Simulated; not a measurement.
# V2O5 (Pmmn): band gap by G0W0 on HSE06

How far does one-shot GW move the HSE06 gap of V2O5 (Pmmn)?

Main program and level: unnamed code; HSE06, then G0W0 on it, plane waves, PAW.

**The experiments to reproduce.**

- Gap 2.38 eV: optical gap from reflectance; optical reflectance; bulk crystal (literature value) (quoted in “Valence band excitations in V2O5”, 1999, arxiv:cond-mat/9912400).

- Gap 2.08 eV: direct optical gap from [F(R)hv]^2 plot, sample synthesized at 100 C; UV-vis diffuse reflectance, Kubelka-Munk; 300 K; powder (hydrothermal at 100 C then calcined; particles about 340 nm) (“Impact of reaction temperatures on the particle size of V2O5 synthesized by facile hydrothermal technique and their auspicious photocatalytic performance in dye degradation”, 2022, arxiv:2205.04046).

- Gap 2.3 eV: optical gap from absorption; optical absorption; bulk crystal (literature value) (quoted in “Valence band excitations in V2O5”, 1999, arxiv:cond-mat/9912400).

- Gap 2.11 eV: direct optical gap from [F(R)hv]^2 plot, sample synthesized at 180 C; UV-vis diffuse reflectance, Kubelka-Munk; 300 K; powder (hydrothermal at 180 C then calcined; particles about 457 nm) (“Impact of reaction temperatures on the particle size of V2O5 synthesized by facile hydrothermal technique and their auspicious photocatalytic performance in dye degradation”, 2022, arxiv:2205.04046).

- Gap 2.15 eV: direct optical gap from [F(R)hv]^2 plot, sample synthesized at 200 C; UV-vis diffuse reflectance, Kubelka-Munk; 300 K; powder (hydrothermal at 200 C then calcined) (“Impact of reaction temperatures on the particle size of V2O5 synthesized by facile hydrothermal technique and their auspicious photocatalytic performance in dye degradation”, 2022, arxiv:2205.04046).

This is a selection; 1 further report is not listed.

Report form: the programs' logs are mostly left out.

In doubt: masses and optical values from hybrid runs of this build are listed as unsure (step 3), which bears on the screening that GW takes from such a start.

## 1. Starting point

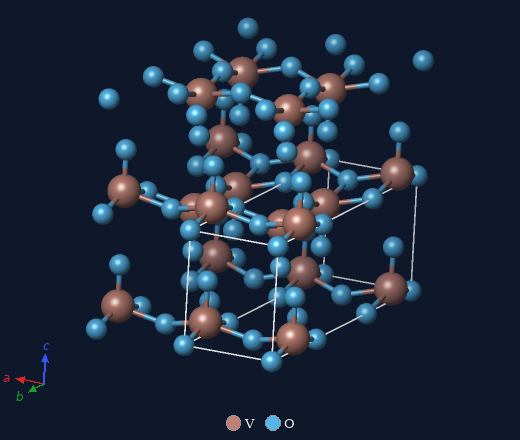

The cell as given, from a free direction (vanadium pink, oxygen blue). 2×1×2 cells are drawn. Bonds to atoms that aren't drawn are left out. Some periodic images of atoms are drawn too.

The cell and positions come from the Crystallography Open Database and are kept as given unless a step says otherwise. The default PAW set here is soft_2. Its files were made with PBE.

## 2. HSE06 levels on the mesh and at the corners of the zone

HSE06 mixes in a quarter of exact exchange at short range. Exchange couples all pairs of k points, which makes a full band path dear, so levels are read on the mesh and at chosen points.

This step: DFT, HSE06, plane waves, PAW.

The input, input.yaml:

```yaml
crystal:
  lattice:
    - [3.564, 0.0, 0.0]
    - [0.0, 11.512, 0.0]
    - [0.0, 0.0, 4.368]
  atoms:
    - { symbol: V, position: [0.0, 0.85118, 0.1083] }
    - { symbol: V, position: [0.0, 0.14882, 0.1083] }
    - { symbol: V, position: [0.5, 0.35118, 0.8917] }
    - { symbol: V, position: [0.5, 0.64882, 0.8917] }
    - { symbol: O, position: [0.0, 0.8543, 0.469] }
    - { symbol: O, position: [0.0, 0.1457, 0.469] }
    - { symbol: O, position: [0.5, 0.3543, 0.531] }
    - { symbol: O, position: [0.5, 0.6457, 0.531] }
    - { symbol: O, position: [0.0, 0.6811, 0.997] }
    - { symbol: O, position: [0.0, 0.3189, 0.997] }
    - { symbol: O, position: [0.5, 0.1811, 0.003] }
    - { symbol: O, position: [0.5, 0.8189, 0.003] }
    - { symbol: O, position: [0.0, 0.0, 0.999] }
    - { symbol: O, position: [0.5, 0.5, 0.001] }
kpoints:
  mp_grid: { grid: [4, 2, 4] }
  band_path:
    path:
      - [0.0, 0.0, 0.0]
      - [0.5, 0.0, 0.0]
      - [0.5, 0.5, 0.0]
      - [0.0, 0.5, 0.0]
      - [0.0, 0.0, 0.5]
      - [0.5, 0.0, 0.5]
      - [0.5, 0.5, 0.5]
      - [0.0, 0.5, 0.5]
      - [0.45, 0.0, 0.5]
    npoints: 1
hamiltonian:
  xc: hse06
scf:
  occupations: { method: fixed }
  n_extra_bands: 8
output:
  eigenvalues: true
  write_density: true
  write_potential: true
  elf: true
  volumetric_format: npy
```

Launch:

```sh
$ dft run input.yaml --threads 3 --pin off --max-ram 92160MiB --backend cuda --events-out ev --progress --plain --runs-dir out --devices 1 --max-vram 13GiB  # rebuilt from the run's record
```

The job ended after 62 s (1 × NVIDIA H100 80GB HBM3 (shared by 6 runs) with 3 threads of AMD EPYC 7R13 (Zen 3), shared host; peak memory 1.7 GiB; 1.8 min of CPU time).

This step gave:

| Quantity | Value |
| --- | --- |
| gap | 3.380 eV |
| valence top at | k = (0.450, 0.000, 0.500) |
| conduction bottom at | Γ |
| least direct gap | 3.674 eV |
| exact-exchange fraction | 0.25 |

The gap is indirect, with the least direct gap 0.29 eV higher.

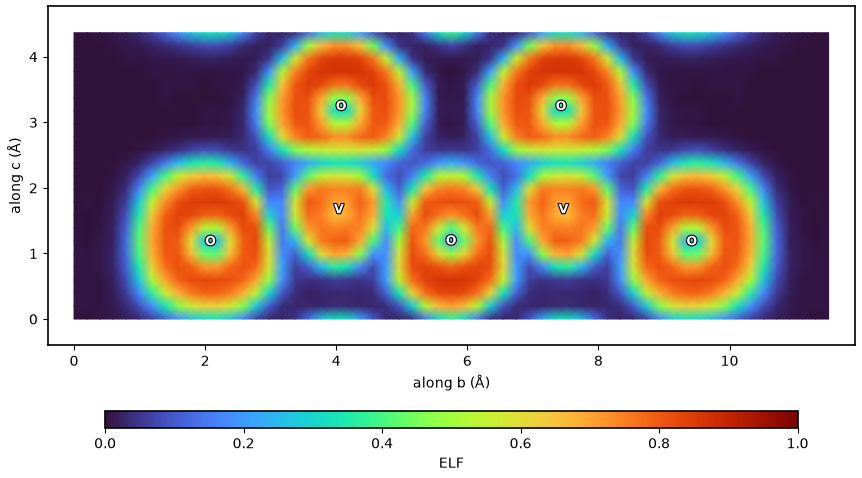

ELF in the bc plane at fractional x = 0.000, with atoms of V and O within 0.2 Å of it. It is the smooth field of the valence electrons, not physical close to the nuclei. The map starts off the cell's origin, so that atoms lie inside it.

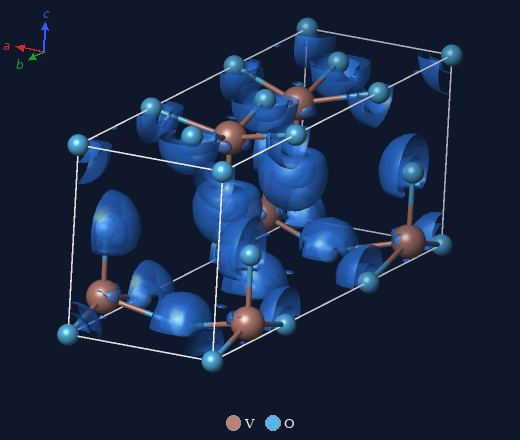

Surface of ELF = 0.79. Bonds to atoms that aren't drawn are left out.

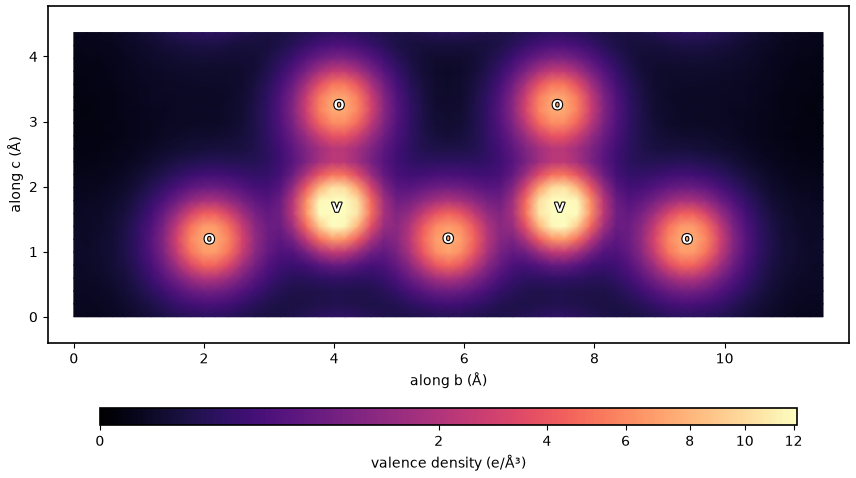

Valence density in the bc plane at fractional x = 0.000, with atoms of V and O within 0.2 Å of it. It is the smooth field of the valence electrons, not physical close to the nuclei. The map starts off the cell's origin, so that atoms lie inside it. The colour scale is stretched toward low values.

## 3. One-shot GW

Now the one-shot GW correction: screening in the RPA, then the self-energy of the levels asked for.

This step: G0W0 on HSE06, plane waves, PAW.

input.yaml, the sections that differ from step 2:

```yaml
kpoints:
  mp_grid: { grid: [4, 2, 4] }
scf:
  occupations: { method: fixed }
gw:
  n_empty_bands: 982
  ecut_chi: 180.0
  qp_bands: [v4, c4]
  qp_kpoints: band_edges
  screening: { model: contour_deformation }
# crystal, hamiltonian: as in step 2
# output: removed
```

Wall time 4.5 min (1 × NVIDIA H100 80GB HBM3 (shared by 6 runs) with 3 threads); peak memory 5.1 GiB; 6.1 min of CPU time.

This step gave:

```yaml
bands_summed: 1038
rpa_eps_infinity_on_this_mesh_eigenvalues: 3.067, 4.104, 4.463
plane_waves_in_the_screening_matrix: 979
q_points_in_the_mesh: 32
g0w0_gap_on_the_mesh: 3.969 eV
k_of_the_valence_top: -0.5, 0, -0.5
k_of_the_conduction_bottom: 0, 0, 0
starting_gap_on_the_mesh: 3.383 eV
z_at_the_valence_top: 0.7430
z_at_the_conduction_bottom: 0.7471
least_direct_g0w0_gap_on_the_computed_points: 4.287 eV
```

The gap on the mesh goes from 3.38 eV to 3.97 eV, a correction of +0.59 eV. Between the two edge states, bare exchange in place of the xc potential would open the gap by 11.13 eV, and correlation takes back 10.54 eV.

Limits: finite bands, cutoff and mesh; no spin polarisation; d states lean on the start; coarse k mesh. v1 is the top filled band, c1 the lowest empty one. The levels before and after the correction (eV, zero at the valence-band top of each column):

```tsv
	conduction bottom	valence top
HSE06	3.38	0.00
G0W0	3.97	0.00
```

```tsv
	level	occupation	energy (eV)
HSE06	Γ v3	2	-0.804
HSE06	Γ v2	2	-0.769
HSE06	Γ v1	2	-0.608
HSE06	Γ c1	0	3.383
HSE06	Γ c2	0	3.485
HSE06	Γ c3	0	4.889
HSE06	(-0.5 0 -0.5) v3	2	-0.149
HSE06	(-0.5 0 -0.5) v2-v1	2	0.000
HSE06	(-0.5 0 -0.5) c1-c2	0	3.925
HSE06	(-0.5 0 -0.5) c3	0	4.774
G0W0	Γ v3	2	-0.848
G0W0	Γ v2	2	-0.713
G0W0	Γ v1	2	-0.615
G0W0	Γ c1	0	3.969
G0W0	Γ c2	0	4.105
G0W0	Γ c3	0	5.698
G0W0	(-0.5 0 -0.5) v3	2	-0.136
G0W0	(-0.5 0 -0.5) v2-v1	2	0.000
G0W0	(-0.5 0 -0.5) c1-c2	0	4.545
G0W0	(-0.5 0 -0.5) c3	0	5.455
```

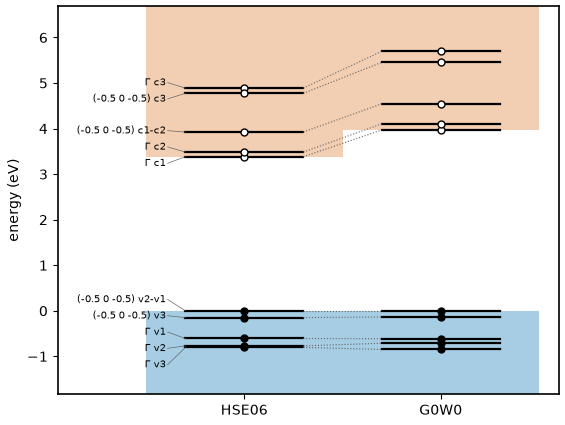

Levels before and after the correction. Shaded: valence and conduction bands. Filled marks are occupied levels, open marks empty ones.

How the two edges are built up, in eV (the quasiparticle level is the starting level plus Σx plus Σc less Vxc):

```tsv
run	edge	start	Σx	Σc	Vxc	Z	QP
G0W0	valence top	3.12	-26.10	3.98	-22.17	0.74	3.17
G0W0	conduction bottom	6.50	-15.04	-6.56	-22.24	0.75	7.14
```

For a hybrid start, Vxc holds its share of exact exchange.

## 4. Summary of results

```json
{
  "HSE06 gap": "3.38 eV, indirect",
  "G0W0 gap on the mesh": "3.97 eV, from k = (-0.500, 0.000, -0.500) to k = Γ",
  "GW settings": "4×2×4 mesh, 982 empty bands, screening to 180 eV",
  "known limits": "not at the basis limit; no spin polarisation; d states lean on the start; coarse k mesh"
}
```

What this shows: G0W0 changes the gap by +0.59 eV, from 3.38 eV to 3.97 eV on the mesh: the valence edge shifts by +0.05 eV and the conduction edge by +0.64 eV on the run's own scale. Z is 0.74 and 0.75 at the edges, as usual for well-defined quasiparticles. The GW step took 4.5 min, about 4.4 times the 62 s of the HSE06 step. Bands and cutoff are finite, so the gap is not at the basis limit. The miss can reach some tenths of an eV and take either sign; the mesh is an error of its own. Against experiment, by G0W0@HSE06: the gap of 3.97 eV lies +1.59 eV from the measured 2.38 eV (optical, quoted 1999); the direct gap of 4.29 eV lies +2.21 eV from the measured 2.08 eV (direct, 300 K, 2022); the gap of 3.97 eV lies +1.67 eV from the measured 2.3 eV (optical, quoted 1999); the direct gap of 4.29 eV lies +2.18 eV from the measured 2.11 eV (direct, 300 K, 2022); the direct gap of 4.29 eV lies +2.14 eV from the measured 2.15 eV (direct, 300 K, 2022). An exciton line or allowed optical edge lies below the quasiparticle gap by the binding energy; a forbidden edge can push the onset above it. The calculation has static nuclei and no excitons; a measured gap holds zero-point and thermal motion, which mostly lowers it. A miss this large is more than these effects usually give: tightly bound excitons can cover part of it, absorption edges can read low, one-shot GW can overshoot, and the runs shown don't tell these apart. The 4×2×4 mesh is coarse for this cell (its supercell is 14 Å along the shortest edge). The RPA ε∞ on it, from the HSE06 start, is 3.07, 4.10 and 4.46; such meshes misread the long-range screening, most where the gap is narrow. The runs have no spin polarisation. For a closed low-spin shell that is the natural state; where a d or f shell is open it is a constraint, and the gap is then not the crystal's own. With d states at the gap, one-shot GW leans hard on its start.

[Paths, hosts, dates, memory and timing lines, banners, echoed tables and standing remarks are left out of the program output.]

[Logs are printed without paths, hosts, clocks, repeated set-up lines and the standing remarks that a program may print on its own settings, such as how far it seeks lower states.]

[Runs of the session that timed out or met a known fault of the program may be left out.]

[Cells called generated may have been cut or substituted from an entry of the Crystallography Open Database or the Materials Project.]

[Hosts, paths, dates, database ids (printed as entryN), source tags and the programs' standing remarks are cut or masked in the printed files.]
